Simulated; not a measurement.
# NaBr (singlet): PBE, BLYP, r2SCAN, B97M-V, PBE0, B3LYP, wB97M-V, B2PLYP over vertical spin and charge gaps, def2-QZVPP

How well do these functionals follow the top wave-function level for NaBr (singlet) over vertical spin and charge gaps?

Computed with an electronic-structure code, Gaussian basis. Level: def2-QZVPP, all electrons in the functionals, frozen cores in the correlation of double hybrids and RPA.

The runs, in order: PBE, BLYP, r2SCAN, B97M-V, PBE0, B3LYP, wB97M-V, B2PLYP, at charge 0, singlet; charge 0, triplet; charge 1, doublet.

6 further runs of the same task are left out: 6 set aside as unsound or not needed.

## 1. What is computed

The geometry is a PBE0/def2-TZVP stationary point (not a proven minimum). No spin-orbit coupling is included. The filled d shell of Br may be among the frozen orbitals whatever the setting's name suggests; the logs give the count.

2 atoms, charge 0, spin multiplicity 1.

Atoms are counted from 1 here; the program's logs count them from 0.

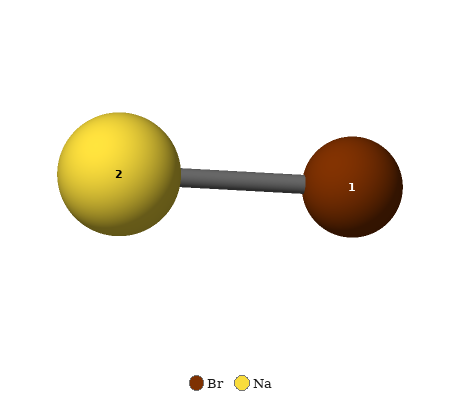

The geometry (bromine brown, sodium yellow); atoms are numbered from 1 in the order of the file.

No dispersion term is added; B97M-V, wB97M-V hold VV10 nonlocal correlation. B3LYP takes the VWN-RPA correlation.

The geometry shown and the zero of energy belong to the point charge 0, singlet. The yardstick, RCCSD(T), and other wave-function levels (R restricted, U unrestricted, valence and pair active spaces) come from earlier runs.

## 2. PBE, charge 0, singlet

The input, in.yaml:

```yaml
crystal:
  periodic: [false, false, false]
  atoms:
    - {symbol: Br, position_ang: [0.000000, 0.000000, 0.000000]}
    - {symbol: Na, position_ang: [0.000000, 0.000000, 2.506800]}
basis:
  gaussian: {orbitals: "def2-QZVPP.json"}
hamiltonian: {xc: {name: PBE}}
output: {orbitals: {seedname: orbitals}}
```

Started as:

```
$ dft run in.yaml --threads 1 --pin off --events-out ev --progress --plain --max-ram 2393MiB
```

Log:

```text
Functional definition: PBE
  name "PBE"
  cite "Perdew, Burke & Ernzerhof, Phys. Rev. Lett. 77, 3865 (1996) doi:10.1103/PhysRevLett.77.3865"
  parent pbe
  parameter kappa = 0.804
  parameter beta = 0.06672455060314922
  exchange = pbe_x(kappa = kappa, mu = beta*pi^2/3)
  correlation = pbe_c(beta = beta)
816 factors; their error is unknown
mean field evaluation 1: about -74451.1685 eV, gradient 2.0e1 eV
mean field evaluation 2: about -74445.0866 eV, gradient 4.7e1 eV
mean field evaluation 4: about -74452.5638 eV, gradient 1.9e0 eV
mean field evaluation 8: about -74452.5674 eV, gradient 2.3e-2 eV
mean field -74452.55101459 eV, -2736.0807840347 hartree, gradient 3.2e-5 eV, S^2 0.000000; 0 other end points of the search recorded, 0 dependent functions left out
reference -74452.55107901 eV, -2736.0807864019 hartree; 23, 23 occupied and 124, 124 virtual orbitals, 816 factors
Total energy: -74452.55107901 eV, -2736.0807864019 hartree
```

Run time: 2.5 s. Hardware: 1 thread of Arm Neoverse V1, shared host.

## 3. PBE, charge 0, triplet

in.yaml: that of step 2 with these lines changed.

```diff
@@ -7,2 +7,3 @@
   gaussian: {orbitals: "def2-QZVPP.json"}
+magnetization: {spin_polarized: true, initial_magnetization: 2}
 hamiltonian: {xc: {name: PBE}}
```

Same command.

Log:

```text
Functional definition: PBE
  name "PBE"
  cite "Perdew, Burke & Ernzerhof, Phys. Rev. Lett. 77, 3865 (1996) doi:10.1103/PhysRevLett.77.3865"
  parent pbe
  parameter kappa = 0.804
  parameter beta = 0.06672455060314922
  exchange = pbe_x(kappa = kappa, mu = beta*pi^2/3)
  correlation = pbe_c(beta = beta)
816 factors; their error is unknown
mean field evaluation 1: about -74448.1783 eV, gradient 9.3e0 eV
mean field evaluation 2: about -74448.0057 eV, gradient 1.1e1 eV
mean field evaluation 4: about -74448.3703 eV, gradient 2.3e0 eV
mean field evaluation 8: about -74448.3766 eV, gradient 1.4e-1 eV
mean field evaluation 16: about -74448.3766 eV, gradient 3.1e-5 eV
mean field evaluation 32: about -74448.1016 eV, gradient 7.6e0 eV
mean field evaluation 64: about -74446.5211 eV, gradient 8.0e0 eV
mean field -74448.37657756 eV, -2735.9273763034 hartree, gradient 4.7e-6 eV, S^2 2.002464; 6 other end points of the search recorded, 0 dependent functions left out
reference -74448.37662965 eV, -2735.9273782174 hartree; 24, 22 occupied and 123, 125 virtual orbitals, 816 factors
Total energy: -74448.37662965 eV, -2735.9273782174 hartree
```

Wall time 17 s (1 thread of Arm Neoverse V1, shared host); peak memory 0.29 GiB.

From the report: ⟨S²⟩ of the determinant 2.002 (pure triplet: 2.00).

From charge 0, singlet: +402.8 kJ/mol.

## 4. PBE, charge 1, doublet

in.yaml: that of step 3 with these lines changed.

```diff
@@ -7,3 +7,4 @@
   gaussian: {orbitals: "def2-QZVPP.json"}
-magnetization: {spin_polarized: true, initial_magnetization: 2}
+total_charge: 1
+magnetization: {spin_polarized: true, initial_magnetization: 1}
 hamiltonian: {xc: {name: PBE}}
```

The command is unchanged.

Log:

```text
Functional definition: PBE
  name "PBE"
  cite "Perdew, Burke & Ernzerhof, Phys. Rev. Lett. 77, 3865 (1996) doi:10.1103/PhysRevLett.77.3865"
  parent pbe
  parameter kappa = 0.804
  parameter beta = 0.06672455060314922
  exchange = pbe_x(kappa = kappa, mu = beta*pi^2/3)
  correlation = pbe_c(beta = beta)
816 factors; their error is unknown
mean field evaluation 1: about -74441.4605 eV, gradient 2.2e1 eV
mean field evaluation 2: about -74441.3329 eV, gradient 3.0e1 eV
mean field evaluation 4: about -74443.7140 eV, gradient 1.1e0 eV
mean field evaluation 8: about -74443.7170 eV, gradient 2.2e-2 eV
mean field evaluation 16: about -74443.7006 eV, gradient 4.3e-5 eV
mean field evaluation 32: about -74443.1948 eV, gradient 1.8e-2 eV
mean field -74443.70058736 eV, -2735.7555368329 hartree, gradient 9.2e-6 eV, S^2 0.752574; 6 other end points of the search recorded, 0 dependent functions left out
reference -74443.70061817 eV, -2735.7555379652 hartree; 23, 22 occupied and 124, 125 virtual orbitals, 816 factors
Total energy: -74443.70061817 eV, -2735.7555379652 hartree
```

Wall time 15 s (1 thread of Arm Neoverse V1, shared host); peak memory 0.27 GiB.

From the report: ⟨S²⟩ of the determinant 0.753 (pure doublet: 0.75).

From charge 0, singlet: +853.9 kJ/mol.

## 5. BLYP, charge 0, singlet

The input, in.yaml:

```yaml
crystal:
  periodic: [false, false, false]
  atoms:
    - {symbol: Br, position_ang: [0.000000, 0.000000, 0.000000]}
    - {symbol: Na, position_ang: [0.000000, 0.000000, 2.506800]}
basis:
  gaussian: {orbitals: "def2-QZVPP.json"}
hamiltonian: {xc: {name: BLYP}}
```

The command is unchanged.

Log:

```text
Functional definition: BLYP
  name "BLYP"
  cite "Becke, Phys. Rev. A 38, 3098 (1988) doi:10.1103/PhysRevA.38.3098"
  cite "Lee, Yang & Parr, Phys. Rev. B 37, 785 (1988) doi:10.1103/PhysRevB.37.785"
  parameter beta = 0.0042
  parameter a = 0.04918
  parameter b = 0.132
  parameter c = 0.2533
  parameter d = 0.349
  exchange = b88_x(beta = beta)
  correlation = lyp_c(a = a, b = b, c = c, d = d)
816 factors; their error is unknown
mean field evaluation 1: about -74465.5945 eV, gradient 2.0e1 eV
mean field evaluation 2: about -74455.1985 eV, gradient 5.7e1 eV
mean field evaluation 4: about -74467.0566 eV, gradient 2.5e0 eV
mean field evaluation 8: about -74467.0650 eV, gradient 2.7e-2 eV
mean field -74467.04864002 eV, -2736.6135619422 hartree, gradient 5.2e-5 eV, S^2 0.000000; 0 other end points of the search recorded, 0 dependent functions left out
reference -74467.04894533 eV, -2736.6135731621 hartree; 23, 23 occupied and 124, 124 virtual orbitals, 816 factors
Total energy: -74467.04894533 eV, -2736.6135731621 hartree
```

Run time: 3.2 s. Hardware: 1 thread of Arm Neoverse V1, shared host.

## 6. BLYP, charge 0, triplet

in.yaml: that of step 5 with these lines changed.

```diff
@@ -7,2 +7,3 @@
   gaussian: {orbitals: "def2-QZVPP.json"}
+magnetization: {spin_polarized: true, initial_magnetization: 2}
 hamiltonian: {xc: {name: BLYP}}
```

The command is unchanged.

Log, shortened:

```text
Functional definition: BLYP
  name "BLYP"
  cite "Becke, Phys. Rev. A 38, 3098 (1988) doi:10.1103/PhysRevA.38.3098"
  cite "Lee, Yang & Parr, Phys. Rev. B 37, 785 (1988) doi:10.1103/PhysRevB.37.785"
[...]
816 factors; their error is unknown
[...]
mean field -74462.90511356 eV, -2736.4612901534 hartree, gradient 4.3e-6 eV, S^2 2.001862; 7 other end points of the search recorded, 0 dependent functions left out
reference -74462.90536637 eV, -2736.4612994439 hartree; 24, 22 occupied and 123, 125 virtual orbitals, 816 factors
Total energy: -74462.90536637 eV, -2736.4612994439 hartree
```

It took 19 s on 1 thread of Arm Neoverse V1, shared host; peak memory 0.29 GiB.

From the report: ⟨S²⟩ of the determinant 2.002 (pure triplet: 2.00).

From charge 0, singlet: +399.8 kJ/mol.

## 7. BLYP, charge 1, doublet

in.yaml: that of step 6 with these lines changed.

```diff
@@ -7,3 +7,4 @@
   gaussian: {orbitals: "def2-QZVPP.json"}
-magnetization: {spin_polarized: true, initial_magnetization: 2}
+total_charge: 1
+magnetization: {spin_polarized: true, initial_magnetization: 1}
 hamiltonian: {xc: {name: BLYP}}
```

The command is unchanged.

Log:

```text
Functional definition: BLYP
  name "BLYP"
  cite "Becke, Phys. Rev. A 38, 3098 (1988) doi:10.1103/PhysRevA.38.3098"
  cite "Lee, Yang & Parr, Phys. Rev. B 37, 785 (1988) doi:10.1103/PhysRevB.37.785"
  parameter beta = 0.0042
  parameter a = 0.04918
  parameter b = 0.132
  parameter c = 0.2533
  parameter d = 0.349
  exchange = b88_x(beta = beta)
  correlation = lyp_c(a = a, b = b, c = c, d = d)
816 factors; their error is unknown
mean field evaluation 1: about -74455.8649 eV, gradient 2.3e1 eV
mean field evaluation 2: about -74455.3665 eV, gradient 3.2e1 eV
mean field evaluation 4: about -74458.0902 eV, gradient 6.9e0 eV
mean field evaluation 8: about -74458.2965 eV, gradient 7.3e-1 eV
mean field evaluation 16: about -74458.2814 eV, gradient 6.7e-4 eV
mean field evaluation 32: about -74458.2814 eV, gradient 4.9e-5 eV
mean field -74458.28137000 eV, -2736.2913707117 hartree, gradient 1.3e-6 eV, S^2 0.751935; 7 other end points of the search recorded, 0 dependent functions left out
reference -74458.28161852 eV, -2736.2913798448 hartree; 23, 22 occupied and 124, 125 virtual orbitals, 816 factors
Total energy: -74458.28161852 eV, -2736.2913798448 hartree
```

It took 21 s on 1 thread of Arm Neoverse V1, shared host; peak memory 0.28 GiB.

From the report: ⟨S²⟩ of the determinant 0.752 (pure doublet: 0.75).

From charge 0, singlet: +845.9 kJ/mol.

## 8. r2SCAN, charge 0, singlet

in.yaml: that of step 7 with these lines changed.

```diff
@@ -7,4 +7,2 @@
   gaussian: {orbitals: "def2-QZVPP.json"}
-total_charge: 1
-magnetization: {spin_polarized: true, initial_magnetization: 1}
-hamiltonian: {xc: {name: BLYP}}
+hamiltonian: {xc: {name: r2SCAN}}
```

Launched as before.

Log:

```text
Functional definition: r2SCAN
  name "r2SCAN"
  cite "Furness, Kaplan, Ning, Perdew & Sun, J. Phys. Chem. Lett. 11, 8208 (2020) doi:10.1021/acs.jpclett.0c02405"
  cite "Furness, Kaplan, Ning, Perdew & Sun, J. Phys. Chem. Lett. 11, 9248 (2020) doi:10.1021/acs.jpclett.0c03077"
  parent r2scan
  parameter k0 = 0.174
  parameter k1 = 0.065
  parameter a1 = 4.9479
  exchange = r2scan_x(k0 = k0, k1 = k1, a1 = a1)
  correlation = r2scan_c
816 factors; their error is unknown
mean field evaluation 1: about -74463.7906 eV, gradient 1.9e1 eV
mean field evaluation 2: about -74462.7412 eV, gradient 3.0e1 eV
mean field evaluation 4: about -74465.0436 eV, gradient 7.9e-1 eV
mean field evaluation 8: about -74465.0261 eV, gradient 1.2e-2 eV
mean field -74465.02607974 eV, -2736.5392342228 hartree, gradient 3.3e-6 eV, S^2 0.000000; 0 other end points of the search recorded, 0 dependent functions left out
reference -74465.02610411 eV, -2736.5392351187 hartree; 23, 23 occupied and 124, 124 virtual orbitals, 816 factors
Total energy: -74465.02610411 eV, -2736.5392351187 hartree
```

It took 5.5 s on 1 thread of Arm Neoverse V1, shared host.

## 9. r2SCAN, charge 0, triplet

in.yaml: that of step 8 with these lines changed.

```diff
@@ -7,2 +7,3 @@
   gaussian: {orbitals: "def2-QZVPP.json"}
+magnetization: {spin_polarized: true, initial_magnetization: 2}
 hamiltonian: {xc: {name: r2SCAN}}
```

Same command.

Log, shortened:

```text
Functional definition: r2SCAN
  name "r2SCAN"
  cite "Furness, Kaplan, Ning, Perdew & Sun, J. Phys. Chem. Lett. 11, 8208 (2020) doi:10.1021/acs.jpclett.0c02405"
  cite "Furness, Kaplan, Ning, Perdew & Sun, J. Phys. Chem. Lett. 11, 9248 (2020) doi:10.1021/acs.jpclett.0c03077"
  parent r2scan
[...]
816 factors; their error is unknown
[...]
mean field -74460.69903995 eV, -2736.3802184435 hartree, gradient 6.7e-6 eV, S^2 2.004673; 6 other end points of the search recorded, 0 dependent functions left out
reference -74460.69908469 eV, -2736.3802200879 hartree; 24, 22 occupied and 123, 125 virtual orbitals, 816 factors
Total energy: -74460.69908469 eV, -2736.3802200879 hartree
```

It took 48 s on 1 thread of Arm Neoverse V1, shared host; peak memory 0.37 GiB.

From the report: ⟨S²⟩ of the determinant 2.005 (pure triplet: 2.00).

From charge 0, singlet: +417.5 kJ/mol.

## 10. r2SCAN, charge 1, doublet

in.yaml: that of step 9 with these lines changed.

```diff
@@ -7,3 +7,4 @@
   gaussian: {orbitals: "def2-QZVPP.json"}
-magnetization: {spin_polarized: true, initial_magnetization: 2}
+total_charge: 1
+magnetization: {spin_polarized: true, initial_magnetization: 1}
 hamiltonian: {xc: {name: r2SCAN}}
```

Same command.

Log, shortened:

```text
Functional definition: r2SCAN
  name "r2SCAN"
  cite "Furness, Kaplan, Ning, Perdew & Sun, J. Phys. Chem. Lett. 11, 8208 (2020) doi:10.1021/acs.jpclett.0c02405"
  cite "Furness, Kaplan, Ning, Perdew & Sun, J. Phys. Chem. Lett. 11, 9248 (2020) doi:10.1021/acs.jpclett.0c03077"
  parent r2scan
[...]
816 factors; their error is unknown
[...]
mean field -74456.18867912 eV, -2736.2144657405 hartree, gradient 9.9e-6 eV, S^2 0.754716; 6 other end points of the search recorded, 0 dependent functions left out
reference -74456.18869011 eV, -2736.2144661442 hartree; 23, 22 occupied and 124, 125 virtual orbitals, 816 factors
Total energy: -74456.18869011 eV, -2736.2144661442 hartree
```

Run time: 34 s. Hardware: 1 thread of Arm Neoverse V1, shared host; peak memory 0.31 GiB.

From the report: ⟨S²⟩ of the determinant 0.755 (pure doublet: 0.75).

From charge 0, singlet: +852.7 kJ/mol.

## 11. B97M-V, charge 0, singlet

in.yaml: that of step 10 with these lines changed.

```diff
@@ -7,4 +7,2 @@
   gaussian: {orbitals: "def2-QZVPP.json"}
-total_charge: 1
-magnetization: {spin_polarized: true, initial_magnetization: 1}
-hamiltonian: {xc: {name: r2SCAN}}
+hamiltonian: {xc: {name: B97M-V}}
```

The command is unchanged.

Log, shortened:

```text
Functional definition: B97M-V
  name "B97M-V"
  cite "Mardirossian & Head-Gordon, J. Chem. Phys. 142, 074111 (2015) doi:10.1063/1.4907719"
  cite "Becke, J. Chem. Phys. 107, 8554 (1997) doi:10.1063/1.475007"
  cite "Vydrov & Van Voorhis, J. Chem. Phys. 133, 244103 (2010) doi:10.1063/1.3521275"
  # Of w^i u^j: cxij and so on, Table III.
[...]
  gx(w, u) = cx00 + cx01*u + cx02*u^2 + (cx10 + cx11*u)*w
  gss(w, u) = css00 + css02*u^2 + css10*w + (css32*w^3 + css42*w^4)*u^2
  gos(w, u) = cos00 + cos01*u + cos03*u^3 + cos10*w + cos32*w^3*u^2
[...]
      + integral(e_c_pw_mod_opposite_spin*gos(b97_w_opposite, b97_u_opposite)) + vv10(b, c)
816 factors; their error is unknown
[...]
mean field -74452.47344243 eV, -2736.0779333103 hartree, gradient 3.6e-6 eV, S^2 0.000000; 0 other end points of the search recorded, 0 dependent functions left out
reference -74452.47353198 eV, -2736.0779366013 hartree; 23, 23 occupied and 124, 124 virtual orbitals, 816 factors
Total energy: -74452.47353198 eV, -2736.0779366013 hartree
```

It took 10 s on 1 thread of Arm Neoverse V1, shared host.

## 12. B97M-V, charge 0, triplet

in.yaml: that of step 11 with these lines changed.

```diff
@@ -7,2 +7,3 @@
   gaussian: {orbitals: "def2-QZVPP.json"}
+magnetization: {spin_polarized: true, initial_magnetization: 2}
 hamiltonian: {xc: {name: B97M-V}}
```

Same command.

Log, shortened:

```text
Functional definition: B97M-V
  name "B97M-V"
  cite "Mardirossian & Head-Gordon, J. Chem. Phys. 142, 074111 (2015) doi:10.1063/1.4907719"
  cite "Becke, J. Chem. Phys. 107, 8554 (1997) doi:10.1063/1.475007"
  cite "Vydrov & Van Voorhis, J. Chem. Phys. 133, 244103 (2010) doi:10.1063/1.3521275"
  # Of w^i u^j: cxij and so on, Table III.
[...]
  gx(w, u) = cx00 + cx01*u + cx02*u^2 + (cx10 + cx11*u)*w
  gss(w, u) = css00 + css02*u^2 + css10*w + (css32*w^3 + css42*w^4)*u^2
  gos(w, u) = cos00 + cos01*u + cos03*u^3 + cos10*w + cos32*w^3*u^2
[...]
      + integral(e_c_pw_mod_opposite_spin*gos(b97_w_opposite, b97_u_opposite)) + vv10(b, c)
816 factors; their error is unknown
[...]
mean field -74448.30391472 eV, -2735.9247059930 hartree, gradient 8.1e-6 eV, S^2 2.004546; 6 other end points of the search recorded, 0 dependent functions left out
reference -74448.30398714 eV, -2735.9247086545 hartree; 24, 22 occupied and 123, 125 virtual orbitals, 816 factors
Total energy: -74448.30398714 eV, -2735.9247086545 hartree
```

Wall time 58 s (1 thread of Arm Neoverse V1, shared host); peak memory 0.44 GiB.

From the report: ⟨S²⟩ of the determinant 2.005 (pure triplet: 2.00).

From charge 0, singlet: +402.3 kJ/mol.

## 13. B97M-V, charge 1, doublet

in.yaml: that of step 12 with these lines changed.

```diff
@@ -7,3 +7,4 @@
   gaussian: {orbitals: "def2-QZVPP.json"}
-magnetization: {spin_polarized: true, initial_magnetization: 2}
+total_charge: 1
+magnetization: {spin_polarized: true, initial_magnetization: 1}
 hamiltonian: {xc: {name: B97M-V}}
```

Launched as before.

Log, shortened:

```text
Functional definition: B97M-V
  name "B97M-V"
  cite "Mardirossian & Head-Gordon, J. Chem. Phys. 142, 074111 (2015) doi:10.1063/1.4907719"
  cite "Becke, J. Chem. Phys. 107, 8554 (1997) doi:10.1063/1.475007"
  cite "Vydrov & Van Voorhis, J. Chem. Phys. 133, 244103 (2010) doi:10.1063/1.3521275"
  # Of w^i u^j: cxij and so on, Table III.
[...]
  gx(w, u) = cx00 + cx01*u + cx02*u^2 + (cx10 + cx11*u)*w
  gss(w, u) = css00 + css02*u^2 + css10*w + (css32*w^3 + css42*w^4)*u^2
  gos(w, u) = cos00 + cos01*u + cos03*u^3 + cos10*w + cos32*w^3*u^2
[...]
      + integral(e_c_pw_mod_opposite_spin*gos(b97_w_opposite, b97_u_opposite)) + vv10(b, c)
816 factors; their error is unknown
[...]
mean field -74443.71373550 eV, -2735.7560200182 hartree, gradient 1.1e-5 eV, S^2 0.754417; 6 other end points of the search recorded, 0 dependent functions left out
reference -74443.71377862 eV, -2735.7560216026 hartree; 23, 22 occupied and 124, 125 virtual orbitals, 816 factors
Total energy: -74443.71377862 eV, -2735.7560216026 hartree
```

Wall time 53 s (1 thread of Arm Neoverse V1, shared host); peak memory 0.4 GiB.

From the report: ⟨S²⟩ of the determinant 0.754 (pure doublet: 0.75).

From charge 0, singlet: +845.2 kJ/mol.

## 14. PBE0, charge 0, singlet

The input, in.yaml:

```yaml
crystal:
  periodic: [false, false, false]
  atoms:
    - {symbol: Br, position_ang: [0.000000, 0.000000, 0.000000]}
    - {symbol: Na, position_ang: [0.000000, 0.000000, 2.506800]}
basis:
  gaussian: {orbitals: "def2-QZVPP.json"}
hamiltonian: {xc: {name: PBE0}}
output: {orbitals: {seedname: orbitals}}
```

Same command.

Log:

```text
Functional definition: PBE0
  name "PBE0"
  cite "Adamo & Barone, J. Chem. Phys. 110, 6158 (1999) doi:10.1063/1.478522"
  cite "Perdew, Burke & Ernzerhof, Phys. Rev. Lett. 77, 3865 (1996) doi:10.1103/PhysRevLett.77.3865"
  parent pbe
  parameter a = 0.25
  parameter kappa = 0.804
  parameter beta = 0.06672455060314922
  exchange = (1 - a)*pbe_x(kappa = kappa, mu = beta*pi^2/3) + a*exact_x
  correlation = pbe_c(beta = beta)
894 factors; their error is unknown
mean field evaluation 1: about -74454.0319 eV, gradient 1.7e1 eV
mean field evaluation 2: about -74453.8780 eV, gradient 2.3e1 eV
mean field evaluation 4: about -74455.1390 eV, gradient 2.6e-1 eV
mean field evaluation 8: about -74455.3446 eV, gradient 1.7e-2 eV
mean field -74455.34461046 eV, -2736.1834467892 hartree, gradient 5.1e-5 eV, S^2 0.000000; 0 other end points of the search recorded, 0 dependent functions left out
reference -74455.34465754 eV, -2736.1834485194 hartree; 23, 23 occupied and 124, 124 virtual orbitals, 894 factors
Total energy: -74455.34465754 eV, -2736.1834485194 hartree
```

It took 4.1 s on 1 thread of Arm Neoverse V1, shared host; peak memory 0.25 GiB.

## 15. PBE0, charge 0, triplet

in.yaml: that of step 14 with these lines changed.

```diff
@@ -7,2 +7,3 @@
   gaussian: {orbitals: "def2-QZVPP.json"}
+magnetization: {spin_polarized: true, initial_magnetization: 2}
 hamiltonian: {xc: {name: PBE0}}
```

Launched as before.

Log:

```text
Functional definition: PBE0
  name "PBE0"
  cite "Adamo & Barone, J. Chem. Phys. 110, 6158 (1999) doi:10.1063/1.478522"
  cite "Perdew, Burke & Ernzerhof, Phys. Rev. Lett. 77, 3865 (1996) doi:10.1103/PhysRevLett.77.3865"
  parent pbe
  parameter a = 0.25
  parameter kappa = 0.804
  parameter beta = 0.06672455060314922
  exchange = (1 - a)*pbe_x(kappa = kappa, mu = beta*pi^2/3) + a*exact_x
  correlation = pbe_c(beta = beta)
894 factors; their error is unknown
mean field evaluation 1: about -74450.7801 eV, gradient 6.9e0 eV
mean field evaluation 2: about -74450.9199 eV, gradient 4.2e0 eV
mean field evaluation 4: about -74450.9516 eV, gradient 1.9e-1 eV
mean field evaluation 8: about -74451.1578 eV, gradient 1.4e-2 eV
mean field evaluation 16: about -74451.1578 eV, gradient 2.4e-5 eV
mean field -74451.15783526 eV, -2736.0295856386 hartree, gradient 4.3e-6 eV, S^2 2.003501; 1 other end points of the search recorded, 0 dependent functions left out
reference -74451.15787511 eV, -2736.0295871030 hartree; 24, 22 occupied and 123, 125 virtual orbitals, 894 factors
Total energy: -74451.15787511 eV, -2736.0295871030 hartree
```

It took 17 s on 1 thread of Arm Neoverse V1, shared host; peak memory 0.48 GiB.

From the report: ⟨S²⟩ of the determinant 2.004 (pure triplet: 2.00).

From charge 0, singlet: +404.0 kJ/mol.

(Continued in part 2 of 2.)
